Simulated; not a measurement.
# Optical response of a layer of GaO (model structure)

A sheet has no bulk dielectric constant, so the results for GaO (model structure) are given per area. The cell was made here by substitution or stacking, whether or not such a phase is known. The cell given below was relaxed beforehand with the program.

Main program and level: unnamed code; DFT, PBE, plane-wave PAW, default files, scalar-relativistic, independent-particle optical response without local fields.

### Step 1. The structure

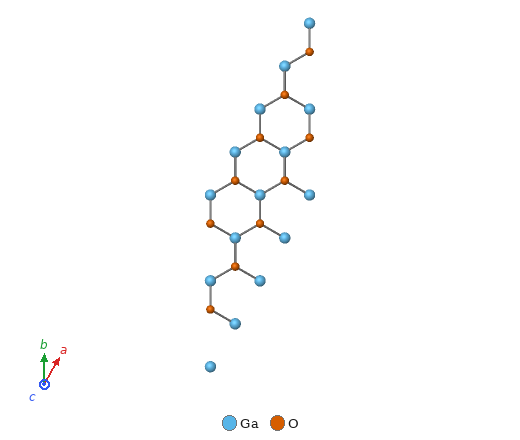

The starting structure, seen from above (gallium blue, oxygen orange). 4×2×1 cells are drawn. Some periodic images of atoms are drawn too.

The cell holds 4 atoms: 2 Ga and 2 O. Cell: a = 3.099 Å, b = 5.368 Å, c = 31.662 Å, α = 90.0°, β = 90.0°, γ = 30.0°. All S replaced by O in a single layer of GaS. Vacuum lies along c.

### Step 2. Ground state and bands

The self-consistent density comes first; it also tells whether there is a gap, which decides the occupations and the need for a Drude term.

This step: DFT, PBE, plane-wave PAW, default files, scalar-relativistic, ground state.

input.yaml reads:

```yaml
crystal:
  lattice:
    - [3.0992659771, 0.0, 0.0]
    - [4.6488989657, 2.6840430693, 0.0]
    - [0.0, 0.0, 31.661982814]
  atoms:
    - { symbol: Ga, position: [0.0, 0.0, 0.3656518368] }
    - { symbol: Ga, position: [0.0, 0.0, 0.2865498943] }
    - { symbol: O, position: [0.0, 0.6666666667, 0.3887816234] }
    - { symbol: O, position: [0.0, 0.6666666667, 0.2634201076] }
  periodic: [true, true, false]
kpoints:
  mp_grid: { grid: [17, 17, 1] }
  band_path:
    path:
      - [0.0, 0.0, 0.0]
      - [0.0, -0.5, 0.0]
      - [0.33333333, 0.0, 0.0]
      - [0.0, 0.0, 0.0]
    npoints: 20
scf:
  occupations: { method: fermi_dirac, width: 0.05 }
  n_extra_bands: 8
hamiltonian:
  xc: pbe
  pseudopotentials: { kind: paw }
output:
  forces: true
  stress: true
  populations: true
  write_bands: true
  write_density: true
  write_potential: true
  elf: true
  volumetric_format: npy
```

Command:

```console
$ dft run input.yaml --threads 4 --pin off --max-ram 8192MiB --backend cpu --events-out ev --progress --plain --runs-dir out
```

Numbers of over 12 decimals in the logs are rounded to 6 here.

What it wrote:

```text
scf.n_extra_bands = 8 over 19 filled bands (N_el = 38.0): the run solves 27 bands
Engine: dft, x86_64-unknown-linux-gnu
Pseudopotentials: kind: paw
Pseudopotential: Ga, paw, valence charge 13, recommended cutoff 420 eV (normal), Ga.paw
Pseudopotential: O, paw, valence charge 6, recommended cutoff 420 eV (normal), O.paw
Functional definition: PBE
  parameter kappa = 0.804
  parameter beta = 0.066725
  exchange = pbe_x(kappa = kappa, mu = beta*pi^2/3)
  correlation = pbe_c(beta = beta)
Crystal: 4 atoms, lattice volume = 263.382 Å³
Basis set: ecut = 420 eV, 5109 PW (Γ), exchange–correlation on 48×72×432 points (8 copies of the dense FFT grid, shifted against one another)
Bands: 27, of which v1, the nominal top of the filled ones, is band 19 counted from 1 (18 counted from 0)
Symmetry: 12 space group operations
Space group: P-6m2 (ITA 187), of the structure as read, at distance tolerance 6.4e-5 Å
k-points: 33 of 289 (time reversal used)
Non-local potential: Ga, projectors of the file, l = 0: 2, l = 1: 2, l = 2: 3, l = 3: 1
Non-local potential: O, projectors of the file, l = 0: 2, l = 1: 2, l = 2: 1
PAW form: soft (Blöchl's): semilocal exchange-correlation on the pseudo side does not see the compensation charge
PAW one-centre angular grid: Ga, 590 points (default); XC on 64 Gauss nodes
PAW one-centre angular grid: O, 110 points (default); XC on 64 Gauss nodes
Initial density: superposition of atomic densities (neutral atoms: chi_scale 0, normalization atom), corrected by the library's trained network
Initial wavefunctions: pseudopotential atomic-orbital guess
Functional: x = pbe(κ = 0.804, μ = 0.219515), c = pbe(β = 0.066725)
SCF iter   1: F=—  HF=-8701.700790 eV  |F-HF|=—  |Δ(HF+E_count)|=         —  Δρ=3.69e-3  dr2=4.40e-2  ethr=1.77e-3  ⟨swp⟩=9.3  Hψ=5692  notcnv=0  defer=16
preconditioner: auto → Resta (q_TF=auto, 1.976 Å⁻¹)  ε∞=1.6  [insulator: Δε(μ)=1.611 eV  Ē_g=17.872 eV  σ=0.050 eV  W_gap=1.00  n_scr=18 (ndim 8)  ℏωp=14.1 eV  f_vac=0.778  D(μ)=0.00/eV (n_scr^D=0)  ε∞_Penn≈1.6  vacuum switching on, ρ_ref=2.3e-2 e/Å³]
SCF iter   2: F=—  HF=-8701.695812 eV  |F-HF|=—  |Δ(HF+E_count)|=   4.98e-3  Δρ=2.83e-3  dr2=1.78e-2  ethr=1.16e-4  ⟨swp⟩=3.2  Hψ=2243  notcnv=0  defer=86
SCF iter   3: F=—  HF=-8701.692002 eV  |F-HF|=—  |Δ(HF+E_count)|=   3.81e-3  Δρ=7.34e-4  dr2=8.59e-4  ethr=4.69e-5  ⟨swp⟩=3.4  Hψ=1686  notcnv=0  defer=86
SCF iter   4: F=—  HF=-8701.692777 eV  |F-HF|=—  |Δ(HF+E_count)|=   7.75e-4  Δρ=9.66e-5  dr2=1.85e-5  ethr=2.26e-6  ⟨swp⟩=2.9  Hψ=1777  notcnv=0  defer=86
SCF iter   5: F=—  HF=-8701.692861 eV  |F-HF|=—  |Δ(HF+E_count)|=   8.40e-5  Δρ=3.13e-5  dr2=1.70e-6  ethr=4.88e-8  ⟨swp⟩=3.4  Hψ=2208  notcnv=0  defer=86
SCF iter   6: F=—  HF=-8701.692865 eV  |F-HF|=—  |Δ(HF+E_count)|=   3.41e-6  Δρ=1.00e-5  dr2=2.00e-7  ethr=4.47e-9  ⟨swp⟩=2.4  Hψ=1544  notcnv=0  defer=86
SCF iter   7: F=-8701.692865 eV  HF=-8701.692865 eV  |F-HF|=2.24e-8  |Δ(HF+E_count)|=   3.18e-7  Δρ=1.80e-6  dr2=4.80e-9  ethr=2.63e-10  ⟨swp⟩=25.2  Hψ=9897  notcnv=0
SCF 1 converged in 7 iterations: F = -8701.692865 eV  dr2 = 4.80e-9
  greatest PAW one-centre occupation: 0.996 electrons in one spin orbital (limit 2), on the Ga atom at site 0 (counted from 0), in its partial waves of l = 2
NSCF: frozen V_eff on 61 k-points
WARN: The output density's exchange-correlation potential varies sharply where the density is thin. Do not read a vacuum level from v_tot or v_xc, or from such a field of the output density. On a cell that repeats whose density bears no net charge and no dipole along the vacuum's axis use v_es (v_loc + v_h of the components); under efield.dipole_correction with no amplitude use v_es + v_field, which holds any externa [...]
SCF converged after 7 iterations
Free energy (F): -8701.692865 eV
Harris-Foulkes:  -8701.692865 eV  (|F-HF|=2.24e-8)
Internal energy: -8701.692865 eV  (E = F + TS)
E sigma→0 (E₀):  -8701.692865 eV
Entropy (-TS):   -0.000000 eV (-0.000 meV/atom)
Fermi energy:    -6.032079 eV
--- Per-component energies (eV) ---
  E_band       = -650.712035
  E_kinetic    = 579.554235
  E_local      = -100240.935737  (includes V_loc(G=0)·N_el)
  E_nonlocal   = 952.754292
  E_hartree    = 49632.991469
  E_xc         = -283.278369
  E_vxc        = -301.336494  (∫ρ·V_xc dr)
  E_paw        = -4301.351763  (= ΣΔE_a)
  E_vpaw       = -906.725504  (= ΣTr[D̂ρ^β])
  E_aug_tail   = 0.004692  (compensation charges beyond the density's cutoff)
  E_ewald      = 44958.568315
  E_smearing   = -0.000000  (= −TS)
  E_closure    = 0.000000  (closes the sum)
  Σ components = -8701.692865   (vs F -8701.692865, Δ=0.00e0)
--- Forces (eV/Å), atoms counted from 1 ---
  atom   1  Ga    -0.00000000    -0.00000000    -0.00477259
  atom   2  Ga    -0.00000000    -0.00000000     0.00477259
  atom   3  O     -0.00000000    -0.00000000     0.00518319
  atom   4  O     -0.00000000    -0.00000000    -0.00518319
  max |Σ_I F_I| component: 1.73e-16 eV/Å
--- 2D stress c σ (N/m, compression-positive) ---
        0.017675      -0.000000       0.000000
       -0.000000       0.017675       0.000000
        0.000000       0.000000       0.000000
  P = ½ c Tr σ = 0.0177 N/m
--- Band table (eV; the first three rows and the last of 33) ---
  k-point 0: bands = [... 15 lower, -8.9161, -8.8782, -8.8782, -7.5198, -5.3390, -2.4170, -0.3006, -0.1653, ... 4 higher]
  k-point 1: bands = [... 15 lower, -9.0678, -8.9556, -8.9145, -7.4398, -5.1286, -2.2787, -0.2393, -0.0907, ... 4 higher]
  k-point 2: bands = [... 15 lower, -9.4561, -9.0672, -9.0172, -7.2872, -4.6156, -1.9146, -0.0585, 0.1332, ... 4 higher]
  k-point 32: bands = [... 15 lower, -11.4611, -9.4542, -8.9984, -6.9524, -3.1931, -1.1538, -0.3809, 0.9556, ... 4 higher]
  the weakly bound empty levels are not read free of the cell's end (no_gap_told)
--- Löwdin populations: 4 sites ---
  site symbol       q [e]
     0     Ga     12.3147
     1     Ga     12.3147
     2      O      6.6204
     3      O      6.6204
  spilling = 0.003416 (of n_electrons = 38.000000)
```

Elapsed: 10 s, on 4 threads of Intel Xeon 6975P-C (Granite Rapids), shared host; peak memory 0.73 GiB.

Reading the cycles: dr2 is the Hartree energy of the density residual (eV), the measure of convergence; HF is the Harris–Foulkes estimate of the energy, which meets the free energy F at convergence.

Numbers from this step:

* free energy: -8701.6929 eV
* Fermi energy: -6.032 eV
* gap by band count: 1.608 eV
* electrons: 38
* symmetry operations: 12
* gap on the path: 1.605 eV
* least direct gap on the path: 2.181 eV

There is a gap, 1.60 eV on the path, so no carriers' term is needed. The cell is left with forces up to 0.01 eV/Å after its relaxation.

The electronic bands at the labelled points (eV, zero at the Fermi level; v1 is the highest filled band, c1 the lowest empty one):

| point | v4 | v3 | v2 | v1 | c1 | c2 | c3 | c4 |
| --- | --- | --- | --- | --- | --- | --- | --- | --- |
| Γ | -2.88 | -2.85 | -2.85 | -1.49 | 0.69 | 3.62 | 5.73 | 5.87 |
| M | -3.97 | -3.85 | -3.13 | -1.18 | 1.99 | 4.56 | 5.77 | 7.39 |
| K | -5.49 | -3.40 | -2.96 | -0.91 | 2.85 | 4.80 | 5.68 | 7.03 |
| Γ | -2.88 | -2.85 | -2.85 | -1.49 | 0.69 | 3.62 | 5.73 | 5.87 |

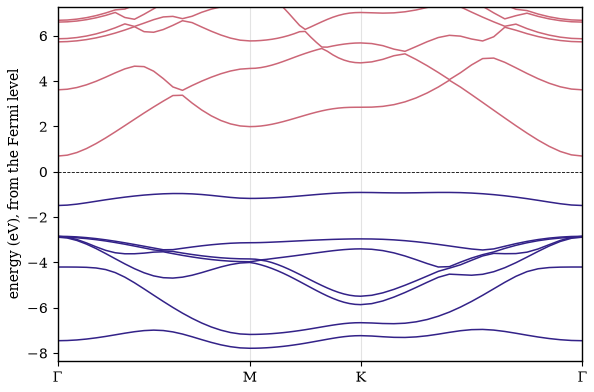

Electronic bands along the path; lines of filled and empty bands in two colours.

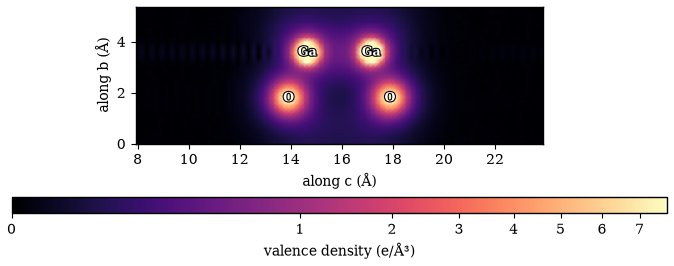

Valence density in the cb plane at fractional x = 0.000, with atoms of Ga and O within 0.2 Å of it. It is the smooth field of the valence electrons, not physical close to the nuclei. The map starts off the cell's origin, so that atoms lie inside it. The colour scale is stretched toward low values. The far vacuum is left out of the map.

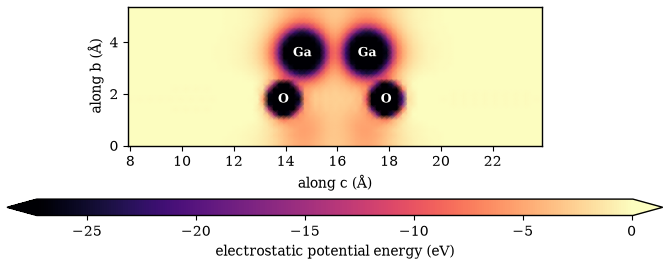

Electrostatic potential energy in the cb plane at fractional x = 0.000, with atoms of Ga and O within 0.2 Å of it. With pseudopotentials it is smooth inside the atoms' cores, unlike the true potential. The map starts off the cell's origin, so that atoms lie inside it. The far vacuum is left out of the map.

### Step 3. Spectrum

The spectrum is a sum over vertical transitions between filled and empty bands at the fixed density, so many empty bands are needed.

This step: DFT, PBE, plane-wave PAW, default files, scalar-relativistic, independent-particle optical response without local fields.

input.yaml, the sections that differ from step 2:

```yaml
kpoints:
  mp_grid: { grid: [17, 17, 1] }
scf:
  occupations: { method: fixed }
output:
  optics:
    e_range: [0, 12]
    de: 0.05
    sigma: 0.05
    nscf_kmesh: { grid: [29, 29, 1] }
    bands: { spectra_wanted_up_to: 12 }
# crystal, hamiltonian: as in step 2
```

What it wrote:

```text
[...]
Crystal: 4 atoms, lattice volume = 263.382 Å³
Basis set: ecut = 420 eV, 5109 PW (Γ)
Bands: 23, of which v1, the nominal top of the filled ones, is band 19 counted from 1 (18 counted from 0)
Symmetry: 12 space group operations
[...]
k-points: 33 of 289 (time reversal used)
[...]
SCF iter   1: F=—  HF=-8701.700616 eV  |F-HF|=—  |Δ(HF+E_count)|=         —  Δρ=3.67e-3  dr2=4.36e-2  ethr=1.77e-3  ⟨swp⟩=6.0  Hψ=3742  notcnv=0  defer=61
[...]
SCF iter  10: F=-8701.692884 eV  HF=-8701.692884 eV  |F-HF|=4.91e-11  |Δ(HF+E_count)|=  3.64e-11  Δρ=1.43e-8  dr2=4.48e-13  ethr=1.00e-12  ⟨swp⟩=13.1  Hψ=3671  notcnv=0
SCF 1 converged in 10 iterations: F = -8701.692884 eV  dr2 = 4.48e-13
[...]
NSCF: frozen V_eff on 85 k-points
[...]
output.optics: what the bands over the 46 summed would add to eps1, eps2 and the energy-loss function is held between a lower and an upper bound (9 Lanczos steps). eps1, eps2 and their loss function (loss_summed_bands) are given on every row as the summed bands alone make them. Along an axis, on a row where the two bounds hold the loss function to about 1 % of the greater of itself and 0.5 % of |1/eps|, its cell (loss_completed) is given, with the completed eps1 and eps2 that it is formed of (a cell that is left empty reads nan in the table and null in the record). The two bounds hold it so along every axis on all 241 rows up to 12.000 eV. [rest of the remark cut]
SCF converged after 10 iterations
Free energy (F): -8701.692884 eV
[...]
Internal energy: -8701.692884 eV  (E = F + TS)
E sigma→0 (E₀):  -8701.692884 eV
Fermi energy:    -6.947157 eV
[...]
--- Band table (eV; the first three rows and the last of 33) ---
  k-point 0: bands = [... 15 lower, -8.9158, -8.8780, -8.8780, -7.5196, -5.3387, -2.4166, -0.2982, -0.1638]
  k-point 1: bands = [... 15 lower, -9.0676, -8.9554, -8.9142, -7.4396, -5.1284, -2.2783, -0.2369, -0.0892]
  k-point 2: bands = [... 15 lower, -9.4559, -9.0670, -9.0169, -7.2870, -4.6154, -1.9142, -0.0561, 0.1346]
  k-point 32: bands = [... 15 lower, -11.4609, -9.4540, -8.9982, -6.9522, -3.1928, -1.1535, -0.3806, 0.9558]
```

Elapsed: 63 s, on 4 threads; peak memory 1.9 GiB; 3.2 min of CPU time.

This step gave:

- static polarisability along x: 2.501 Å
- onset (0.5 % absorbance, or the direct gap if higher): 3.107 eV
- strongest absorbance peak: 3.762 eV
- peak absorbance: 18.82 %
- least direct gap on the mesh: 2.181 eV
- bands summed: 46
- spectra valid up to: 16.28 eV
- program's estimate of the k-sum error in Im epsilon: 1 %
- electrons in the f-sum: 11.60

The absorbance of the free sheet, E ∥ x or y has structure finer than the step of the table below, so its rows give means over 0.5 eV, whole bins alone (the curve runs from 0 to 12 eV). Peaks (eV: height): 3.75: 18.7, 6.30: 12.8, 8.40: 14.2, 10.30: 12.1, 11.30: 13.8, 11.55: 15.6.

Absorbance of the free sheet, E ∥ x or y against photon energy; means over each step:

| photon energy (eV) | absorbance of the free sheet, E ∥ x or y (%) |
| --- | --- |
| 2.5 | 0 |
| 3.0 | 1.19 |
| 3.5 | 9.79 |
| 4.0 | 9.62 |
| 4.5 | 4.56 |
| 5.0 | 3.51 |
| 5.5 | 4.03 |
| 6.0 | 9.05 |
| 6.5 | 10.9 |
| 7.0 | 10.5 |
| 7.5 | 10.2 |
| 8.0 | 11.8 |
| 8.5 | 11.2 |
| 9.0 | 6.78 |
| 9.5 | 7.92 |
| 10.0 | 11.2 |
| 10.5 | 10.4 |
| 11.0 | 9.13 |
| 11.5 | 12.7 |

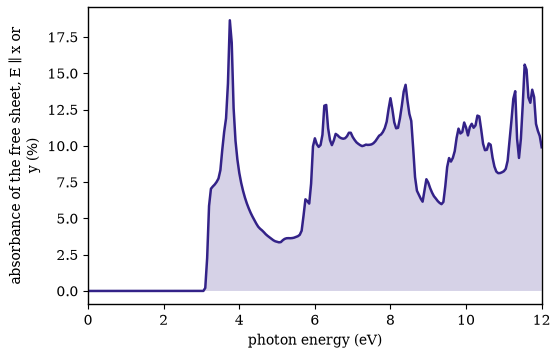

Absorbance of the free sheet, E ∥ x or y, plotted against photon energy.

The Im polarisability per area, E ∥ x or y has structure finer than the step of the table below, so its rows give means over 1 eV, whole bins alone (the curve runs from 0 to 12 eV). Peaks (eV: height): 3.8: 9.75, 6.2: 3.70, 11.6: 2.53.

Im polarisability per area, E ∥ x or y against photon energy; means over each step:

| photon energy (eV) | Im polarisability per area, E ∥ x or y (Å) |
| --- | --- |
| 2 | 0 |
| 3 | 1.26 |
| 4 | 4.16 |
| 5 | 1.21 |
| 6 | 2.41 |
| 7 | 2.62 |
| 8 | 2.63 |
| 9 | 1.39 |
| 10 | 1.89 |
| 11 | 1.56 |

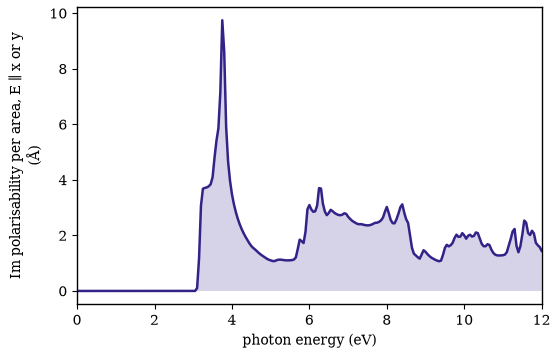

Im polarisability per area, E ∥ x or y, plotted against photon energy.

Table of Re polarisability per area, E ∥ x or y by photon energy:

| photon energy (eV) | Re polarisability per area, E ∥ x or y (Å) |
| --- | --- |
| 0.0 | 2.50 |
| 0.5 | 2.53 |
| 1.0 | 2.60 |
| 1.5 | 2.75 |
| 2.0 | 3.01 |
| 2.5 | 3.53 |
| 3.0 | 5.11 |
| 3.5 | 5.33 |
| 4.0 | -0.761 |
| 4.5 | 0.368 |
| 5.0 | 1.15 |
| 5.5 | 1.93 |
| 6.0 | 2.32 |
| 6.5 | 1.16 |
| 7.0 | 0.514 |
| 7.5 | 0.526 |
| 8.0 | 0.204 |
| 8.5 | -0.961 |
| 9.0 | -0.315 |
| 9.5 | 0.584 |
| 10.0 | -0.0553 |
| 10.5 | -0.430 |
| 11.0 | -0.00343 |
| 11.5 | 0.360 |
| 12.0 | -0.881 |

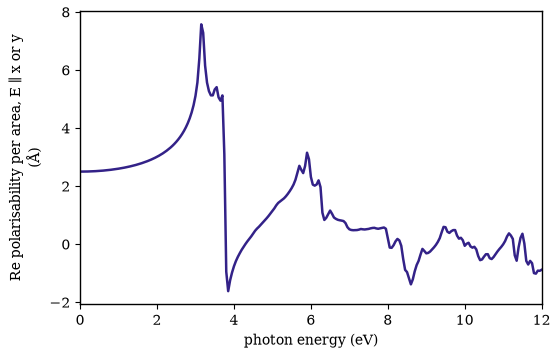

Re polarisability per area, E ∥ x or y against photon energy.

(Continued in part 2 of 2.)

[Logs are printed without paths, hosts, clocks, repeated set-up lines and the standing remarks that a program may print on its own settings, such as how far it seeks lower states.]

[Hosts, paths, dates, database ids (printed as entryN), source tags and the programs' standing remarks are cut or masked in the printed files.]
